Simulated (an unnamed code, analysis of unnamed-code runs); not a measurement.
# BaSnF6 (R-3), nudged elastic band: F_i by the interstitialcy path (q = 0), part 2 of 3

How high is the barrier when F changes place in BaSnF6 (R-3)? The case: F_i by the interstitialcy path, charge 0, in a cell of 64 host atoms with 1 F put in.

unnamed code; plane-wave PAW DFT, PBEsol; nudged elastic band between two relaxed defect structures.

So far: The starting structure; Relaxation of the start point, charge 0; Relaxation of the end point, charge 0.

### 4. Nudged elastic band, charge 0

5 movable images are laid between the ends on a pair-potential path, which keeps atoms from colliding in the first guess. Each image feels the true force across the path and a spring force along it. The highest image is set to climb to the top of the path.

This step: plane-wave PAW DFT, PBEsol; nudged elastic band between two relaxed defect structures.

Input file q0_M1.neb/input.yaml:

```yaml
crystal:
  lattice:
    - [7.42103037, 4.28453385, 4.90544117]
    - [-7.42103037, 4.28453385, 4.90544117]
    - [0.0, -8.5690678, 4.90544108]
  atoms:
    - { symbol: Ba, position: [0.00187863, -0.00395063, -0.00028483] }
    - { symbol: Sn, position: [0.243612, 0.24756426, 0.24972257] }
    - { symbol: F, position: [0.12441834, 0.08221274, 0.2863149] }
    - { symbol: F, position: [0.26871957, 0.10502032, 0.09171764] }
    - { symbol: F, position: [0.41640514, 0.2283739, 0.36474821] }
    - { symbol: F, position: [0.19240662, 0.34801142, 0.4192814] }
    - { symbol: F, position: [0.33315716, 0.46342602, 0.2779116] }
    - { symbol: F, position: [0.08346846, 0.28287071, 0.12587191] }
    - { symbol: Ba, position: [0.00074999, -0.00220025, 0.49649301] }
    - { symbol: Sn, position: [0.24693475, 0.24818863, 0.74672198] }
    - { symbol: F, position: [0.13292414, 0.07997281, 0.78253515] }
    - { symbol: F, position: [0.28770923, 0.13095047, 0.58271363] }
    - { symbol: F, position: [0.40998345, 0.21644137, 0.87229478] }
    - { symbol: F, position: [0.20144825, 0.37247373, 0.90119269] }
    - { symbol: F, position: [0.37080084, 0.41264118, 0.7133131] }
    - { symbol: F, position: [0.0782248, 0.27483335, 0.62745388] }
    - { symbol: Ba, position: [0.00227588, 0.50110067, -0.00202308] }
    - { symbol: Sn, position: [0.25413443, 0.74892921, 0.2504352] }
    - { symbol: F, position: [0.12568885, 0.59030412, 0.28631611] }
    - { symbol: F, position: [0.28978326, 0.627835, 0.08634947] }
    - { symbol: F, position: [0.41946094, 0.72437832, 0.37696355] }
    - { symbol: F, position: [0.21677633, 0.87231609, 0.41227102] }
    - { symbol: F, position: [0.37640899, 0.91293691, 0.21622096] }
    - { symbol: F, position: [0.09086822, 0.78299514, 0.12636714] }
    - { symbol: Ba, position: [-0.00088453, 0.49734107, 0.49844888] }
    - { symbol: Sn, position: [0.25094042, 0.74898374, 0.74368408] }
    - { symbol: F, position: [0.12842053, 0.58591118, 0.77868734] }
    - { symbol: F, position: [0.2855949, 0.62571864, 0.58075422] }
    - { symbol: F, position: [0.41699077, 0.714023, 0.86312094] }
    - { symbol: F, position: [0.21871145, 0.86674213, 0.91065329] }
    - { symbol: F, position: [0.37144132, 0.91415535, 0.71037776] }
    - { symbol: F, position: [0.08582405, 0.78322888, 0.62364054] }
    - { symbol: Ba, position: [0.49818785, 0.0003884, -0.00116118] }
    - { symbol: Sn, position: [0.75447505, 0.24764248, 0.24654742] }
    - { symbol: F, position: [0.62702509, 0.08675991, 0.28020958] }
    - { symbol: F, position: [0.79296952, 0.12338097, 0.08636414] }
    - { symbol: F, position: [0.91327676, 0.21174449, 0.37242327] }
    - { symbol: F, position: [0.71620406, 0.37014032, 0.40932885] }
    - { symbol: F, position: [0.87676017, 0.41310653, 0.21549355] }
    - { symbol: F, position: [0.59919654, 0.28126104, 0.11571886] }
    - { symbol: Ba, position: [0.50028794, 0.00110913, 0.49717133] }
    - { symbol: Sn, position: [0.75280941, 0.24766616, 0.74770058] }
    - { symbol: F, position: [0.62884338, 0.08708527, 0.78589618] }
    - { symbol: F, position: [0.7808493, 0.12449769, 0.58222033] }
    - { symbol: F, position: [0.91635403, 0.21278562, 0.86806275] }
    - { symbol: F, position: [0.72162724, 0.37416226, 0.91003842] }
    - { symbol: F, position: [0.8710336, 0.41239436, 0.7097281] }
    - { symbol: F, position: [0.58716522, 0.28413326, 0.62857594] }
    - { symbol: Ba, position: [0.51001197, 0.50728137, -0.01413768] }
    - { symbol: Sn, position: [0.74811252, 0.74726372, 0.24859681] }
    - { symbol: F, position: [0.62401692, 0.58259215, 0.27879033] }
    - { symbol: F, position: [0.78482142, 0.62767616, 0.08339209] }
    - { symbol: F, position: [0.91074513, 0.71092165, 0.36996468] }
    - { symbol: F, position: [0.71369056, 0.86932732, 0.41211574] }
    - { symbol: F, position: [0.87183519, 0.90991951, 0.21497072] }
    - { symbol: F, position: [0.58639809, 0.78340661, 0.12440249] }
    - { symbol: Ba, position: [0.5112523, 0.50203603, 0.50919691] }
    - { symbol: Sn, position: [0.75398115, 0.75416609, 0.74811409] }
    - { symbol: F, position: [0.63452508, 0.58636914, 0.78011706] }
    - { symbol: F, position: [0.78655962, 0.63180327, 0.58363588] }
    - { symbol: F, position: [0.91677859, 0.71684761, 0.8691679] }
    - { symbol: F, position: [0.71593759, 0.8703335, 0.91313291] }
    - { symbol: F, position: [0.8747288, 0.91814631, 0.71502246] }
    - { symbol: F, position: [0.58821559, 0.78724406, 0.62917093] }
    - { symbol: F, position: [0.3670329, 0.34152871, 0.11874907] }
basis:
  ecutwfc: 420
  xc_grid: 2
hamiltonian:
  xc: pbesol
kpoints:
  mp_grid: { grid: [1, 1, 1], shift: [0.25, 0.25, 0.25] }
magnetization:
  spin_polarized: true
  initial_magnetization: 1
  spin_locking: { lock_magnetization: hard }
scf:
  occupations: { method: fixed }
  max_iter: 120
output:
  forces: true
neb:
  images: 5
  f_tol: 0.04
  climbing: true
  initial_path: idpp
  max_iterations: 45
  order_check: false
  final_atoms:
    - { symbol: Ba, position: [-0.00440057, 0.01480648, -0.01214162] }
    - { symbol: Sn, position: [0.25409461, 0.25262464, 0.2503554] }
[... 1 atom line left out ...]
    - { symbol: F, position: [0.1585824, -0.12436381, 0.12604499] }
    - { symbol: F, position: [0.42212051, 0.21629306, 0.36425956] }
[... 1 atom line left out ...]
    - { symbol: F, position: [0.37189704, 0.41702727, 0.21100048] }
    - { symbol: F, position: [0.09007544, 0.28741142, 0.12673203] }
[... 1 atom line left out ...]
    - { symbol: Sn, position: [0.25457412, 0.25216761, 0.74425569] }
    - { symbol: F, position: [0.1280781, 0.08990462, 0.77547928] }
[... 1 atom line left out ...]
    - { symbol: F, position: [0.41528305, 0.21406457, 0.86810734] }
    - { symbol: F, position: [0.21814969, 0.37132083, 0.90996096] }
[... 18 atom lines left out ...]
    - { symbol: Ba, position: [0.50199608, 0.0014785, -0.00067554] }
[... 6 atom lines left out ...]
    - { symbol: F, position: [0.58849444, 0.28997362, 0.12590336] }
[... 24 atom lines left out ...]
    - { symbol: F, position: [0.28594465, 0.12810523, 0.0866888] }
```

Command:

```sh
$ dft run input.yaml --threads 32 --pin off --max-ram 84787MiB --backend cuda --events-out ev --progress --plain --runs-dir out --max-vram 78GiB
```

Numbers of over 12 decimals in the logs are rounded to 6 here.

What it wrote:

```text
Warning: neb: disabling space-group detection — the band's intermediate images generally break the endpoint symmetry, so the full k-mesh is solved, and no spatial operation symmetrises the density, ex [...]
[...]
Crystal: 65 atoms, lattice volume = 935.830 Å³
Basis set: ecut = 420 eV, 18341 PW (Γ), exchange–correlation on 144×144×144 points (8 copies of the dense FFT grid, shifted against one another)
Bands: 333, of which v1, the nominal top of the filled ones, is band 268 counted from 1 (267 counted from 0)
[...]
SCF iter   2: F=—  HF=-133793.692069 eV  |F-HF|=—  |Δ(HF+E_count)|=    2.32e1  Δρ=2.87e-2 (↑2.57e-2 ↓2.87e-2)  dr2=3.10e1  dr2_m=6.05e-1  M=1.000 μB ∫|m|=1.187 μB  β_m=0.44  ethr=3.10e-3  ⟨swp⟩=4.0  H [...]
[...]
SCF iter  13: F=-133780.326681 eV  HF=-133780.326681 eV  |F-HF|=2.85e-8  |Δ(HF+E_count)|=   1.26e-7  Δρ=2.08e-6 (↑1.76e-6 ↓2.08e-6)  dr2=9.24e-8  dr2_m=1.22e-9  M=1.000 μB ∫|m|=1.106 μB  ethr=1.87e-11 [...]
SCF 1 converged in 13 iterations: F = -133780.326681 eV  dr2 = 9.24e-8
[...]
SCF 11 converged in 16 iterations: F = -133779.620872 eV  dr2 = 3.80e-9
[...]
SCF 56 converged in 8 iterations: F = -133780.087468 eV  dr2 = 1.07e-8
[...]
SCF 59 converged in 12 iterations: F = -133780.087468 eV  dr2 = 8.83e-9
[...]
SCF converged after 8 iterations
[...]
```

The job ended after 29 s (1 × NVIDIA GB200 with 32 threads of Arm Neoverse V2, shared host; peak memory 2.6 GiB; 2.3 min of CPU time).

Images along the path:

```
image  path (Å)  energy (eV)       F4: x, y, z (Å)
    0     0.000       0.0000   1.215, 0.815, 2.283
    1     0.914       0.1000   1.300, 0.535, 2.144
    2     1.828       0.0930   1.304, 0.270, 2.030
    3     2.741       0.0610  1.250, -0.198, 2.026
    4     3.655       0.2400  1.589, -0.370, 1.548
    5     4.568       0.0600  1.945, -0.811, 1.200
    6     5.481       0.0000  2.100, -0.933, 0.786
```

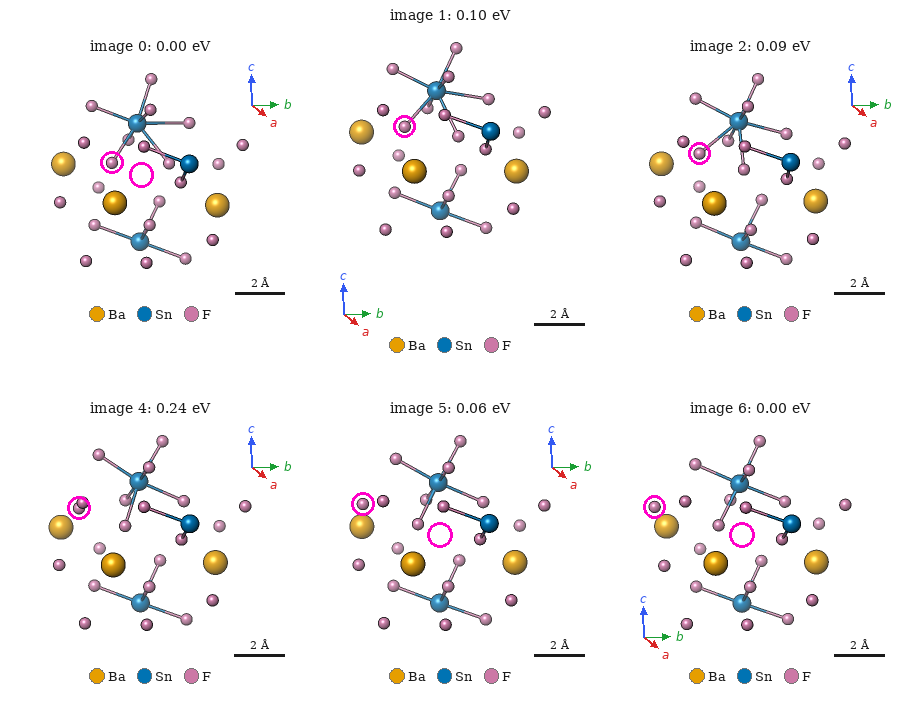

Images along the path; F4 is ringed. A ring with no atom in it marks the middle of the ideal hop.

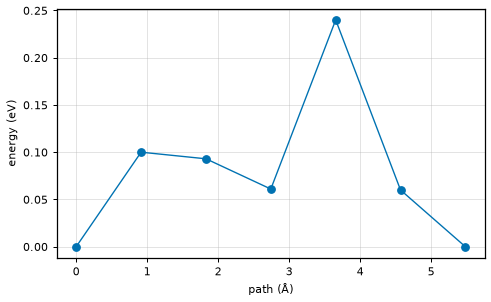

Energy along the path.

Read from the output:

```
free energy                           : -133780.0875 eV
total moment                          : 1 μB
integral of the absolute spin density : 1.111 μB
spin contamination                    : 0.002375
barrier forward                       : 0.2392 eV
barrier backward                      : 0.2398 eV
end less start                        : -5.78e-4 eV
hop length                            : 2.123 Å
```

Track of the atom that was set to move:

```csv
image,x (Å),y (Å),z (Å),nearest neighbour,distance (Å)
0,0.189,2.018,4.058,F,1.944
1,0.517,1.961,3.663,F,2.016
2,1.116,1.718,3.289,F,1.928
3,1.149,1.601,2.84,F,1.978
4,1.223,1.177,2.76,F,1.999
5,1.217,1.015,2.561,Sn,1.988
6,1.171,1.031,2.456,Sn,1.985
```

The band met its tolerance of 0.04 eV/Å after 11 iterations, with image 4 on top (the start counts as 0). F4, which moves farthest between the ends, has 1 Sn at 2.02 Å nearest at the start and 2 F at 2.00 to 2.18 Å at the top. The path has 2 maxima, and only the highest was climbed; it lies 0.18 eV above the dip at image 3.

### 5. Single point at the start point, PBEsol, denser k-mesh

Three single points on a mesh of more k-points (start, top, end) test the sampling. The start is shown; top and end are run alike.

This step: plane-wave PAW DFT, PBEsol; single point of a defect supercell on a structure of the PBEsol path.

Input file q0_M1.start.mesh/input.yaml:

```yaml
crystal:
  lattice:
    - [7.42103037, 4.28453385, 4.90544117]
    - [-7.42103037, 4.28453385, 4.90544117]
    - [0.0, -8.5690678, 4.90544108]
  atoms:
    - { symbol: Ba, position: [0.00187863, -0.00395063, -0.00028483] }
    - { symbol: Sn, position: [0.243612, 0.24756426, 0.24972257] }
[... 1 atom line left out ...]
    - { symbol: F, position: [0.26871957, 0.10502032, 0.09171764] }
    - { symbol: F, position: [0.41640514, 0.2283739, 0.36474821] }
[... 1 atom line left out ...]
    - { symbol: F, position: [0.33315716, 0.46342602, 0.2779116] }
    - { symbol: F, position: [0.08346846, 0.28287071, 0.12587191] }
[... 1 atom line left out ...]
    - { symbol: Sn, position: [0.24693475, 0.24818863, 0.74672198] }
    - { symbol: F, position: [0.13292414, 0.07997281, 0.78253515] }
[... 1 atom line left out ...]
    - { symbol: F, position: [0.40998345, 0.21644137, 0.87229478] }
    - { symbol: F, position: [0.20144825, 0.37247373, 0.90119269] }
[... 18 atom lines left out ...]
    - { symbol: Ba, position: [0.49818785, 0.0003884, -0.00116118] }
[... 6 atom lines left out ...]
    - { symbol: F, position: [0.59919654, 0.28126104, 0.11571886] }
[... 24 atom lines left out ...]
    - { symbol: F, position: [0.3670329, 0.34152871, 0.11874907] }
basis:
  ecutwfc: 420
  xc_grid: 2
hamiltonian:
  xc: pbesol
kpoints:
  mp_grid: { grid: [2, 2, 2], shift: [0.5, 0.5, 0.5] }
magnetization:
  spin_polarized: true
  initial_magnetization: 1
  spin_locking: { lock_magnetization: hard }
scf:
  occupations: { method: fixed }
  max_iter: 120
output:
  forces: true
  eigenvalues: true
checkpoint:
  write: "../q0_M1.start.mesh.run"
  compress: false
  write_wavefunctions: false
  write_every: 100000
```

What it wrote:

```text
[...]
Crystal: 65 atoms, lattice volume = 935.830 Å³
Basis set: ecut = 420 eV, 18341 PW (Γ), exchange–correlation on 144×144×144 points (8 copies of the dense FFT grid, shifted against one another)
Bands: 333, of which v1, the nominal top of the filled ones, is band 268 counted from 1 (267 counted from 0)
[...]
SCF iter   1: F=—  HF=-133816.885114 eV  |F-HF|=—  |Δ(HF+E_count)|=         —  Δρ=5.79e-2 (↑5.35e-2 ↓5.79e-2)  dr2=1.01e2  dr2_m=9.61e-1  M=1.000 μB ∫|m|=1.097 μB  β_m=0.30  ethr=3.10e-3  ⟨swp⟩=6.0  H [...]
[...]
SCF iter   2: F=—  HF=-133793.781477 eV  |F-HF|=—  |Δ(HF+E_count)|=    2.31e1  Δρ=2.87e-2 (↑2.57e-2 ↓2.87e-2)  dr2=3.11e1  dr2_m=6.03e-1  M=1.000 μB ∫|m|=1.129 μB  β_m=0.44  ethr=3.10e-3  ⟨swp⟩=3.9  H [...]
[...]
SCF iter   5: F=—  HF=-133780.388514 eV  |F-HF|=—  |Δ(HF+E_count)|=   2.91e-2  Δρ=6.50e-3 (↑2.62e-3 ↓6.50e-3)  dr2=5.57e-1  dr2_m=5.03e-2  M=1.000 μB ∫|m|=1.109 μB  β_m=0.59  ethr=1.05e-4  ⟨swp⟩=3.6   [...]
SCF iter   6: F=—  HF=-133780.330450 eV  |F-HF|=—  |Δ(HF+E_count)|=   5.81e-2  Δρ=1.44e-3 (↑1.10e-3 ↓1.44e-3)  dr2=4.68e-2  dr2_m=8.60e-4  M=1.000 μB ∫|m|=1.107 μB  β_m=0.56  ethr=1.04e-4  ⟨swp⟩=3.0   [...]
[...]
SCF 1 converged in 13 iterations: F = -133780.331820 eV  dr2 = 9.12e-8
[...]
SCF converged after 13 iterations
[...]
```

The job ended after 2.2 s (1 × NVIDIA GB200 with 32 threads; peak memory 1.5 GiB).

This step gave:

* free energy: -133780.3318 eV
* total moment: 1 μB
* integral of the absolute spin density: 1.107 μB
* spin contamination: 0.002123

### 6. Barrier from single points, PBEsol, denser k-mesh

Analysis of the runs above: barrier from PBEsol single points on the PBEsol path.

It gives:

```
barrier forward  : 0.2391 eV
barrier backward : 0.2397 eV
end less start   : -5.30e-4 eV
```

This gives 0.239 eV against the band's 0.239 eV (backward 0.240 against 0.240 eV). This mesh holds only the band's own point and its sign variants, so it tests the average over those and no finer sampling.

### 7. Single point at the start point, LDA

Three single points with LDA show how much the barrier depends on that choice; lattice and path are kept. The start is shown; top and end are run alike.

This step: plane-wave PAW DFT, LDA; single point of a defect supercell on a structure of the PBEsol path.

q0_M1.start.lda/input.yaml, as its differences from q0_M1.start.mesh/input.yaml of step 5:

```diff
@@ -30,5 +30,5 @@
 hamiltonian:
-  xc: pbesol
+  xc: lda
 kpoints:
-  mp_grid: { grid: [2, 2, 2], shift: [0.5, 0.5, 0.5] }
+  mp_grid: { grid: [1, 1, 1], shift: [0.25, 0.25, 0.25] }
 magnetization:
@@ -44,3 +44,3 @@
 checkpoint:
-  write: "../q0_M1.start.mesh.run"
+  write: "../q0_M1.start.lda.run"
   compress: false
```

What it wrote:

```text
[...]
Crystal: 65 atoms, lattice volume = 935.830 Å³
Basis set: ecut = 420 eV, 18341 PW (Γ), exchange–correlation on 144×144×144 points (8 copies of the dense FFT grid, shifted against one another)
Bands: 333, of which v1, the nominal top of the filled ones, is band 268 counted from 1 (267 counted from 0)
[...]
SCF iter   1: F=—  HF=-132266.434977 eV  |F-HF|=—  |Δ(HF+E_count)|=         —  Δρ=5.95e-2 (↑5.51e-2 ↓5.95e-2)  dr2=1.07e2  dr2_m=9.52e-1  M=1.000 μB ∫|m|=1.097 μB  β_m=0.30  ethr=3.10e-3  ⟨swp⟩=6.0  H [...]
[...]
SCF iter   2: F=—  HF=-132241.439105 eV  |F-HF|=—  |Δ(HF+E_count)|=    2.50e1  Δρ=2.85e-2 (↑2.55e-2 ↓2.85e-2)  dr2=3.12e1  dr2_m=6.03e-1  M=1.000 μB ∫|m|=1.172 μB  β_m=0.43  ethr=3.10e-3  ⟨swp⟩=4.0  H [...]
[...]
SCF iter   5: F=—  HF=-132227.182159 eV  |F-HF|=—  |Δ(HF+E_count)|=   2.97e-2  Δρ=6.70e-3 (↑2.71e-3 ↓6.70e-3)  dr2=5.94e-1  dr2_m=5.30e-2  M=1.000 μB ∫|m|=1.106 μB  β_m=0.58  ethr=1.14e-4  ⟨swp⟩=4.0   [...]
SCF iter   6: F=—  HF=-132227.092299 eV  |F-HF|=—  |Δ(HF+E_count)|=   8.99e-2  Δρ=1.53e-3 (↑9.34e-4 ↓1.53e-3)  dr2=4.18e-2  dr2_m=2.05e-3  M=1.000 μB ∫|m|=1.103 μB  β_m=0.54  ethr=1.11e-4  ⟨swp⟩=3.0   [...]
[...]
SCF 1 converged in 13 iterations: F = -132227.085067 eV  dr2 = 9.44e-8
[...]
SCF converged after 13 iterations
[...]
```

The job ended after 1.4 s (1 × NVIDIA GB200 with 32 threads; peak memory 1.4 GiB; 5 s of CPU time).

Numbers from this step:

```yaml
free_energy: -132227.0851 eV
total_moment: 1 μB
integral_of_the_absolute_spin_density: 1.102 μB
spin_contamination: 0.001856
```

### 8. Barrier from single points, LDA

Analysis of the runs above: barrier from LDA single points on the PBEsol path.

It gives:

* barrier forward: 0.2209 eV
* barrier backward: 0.2237 eV
* end less start: -0.002834 eV

This gives 0.221 eV against the band's 0.239 eV.

(Continued in part 3 of 3.)

[Logs are printed without paths, hosts, clocks, repeated set-up lines and the standing remarks that a program may print on its own settings, such as how far it seeks lower states.]

[Hosts, paths, dates, database ids (printed as entryN), source tags and the programs' standing remarks are cut or masked in the printed files.]
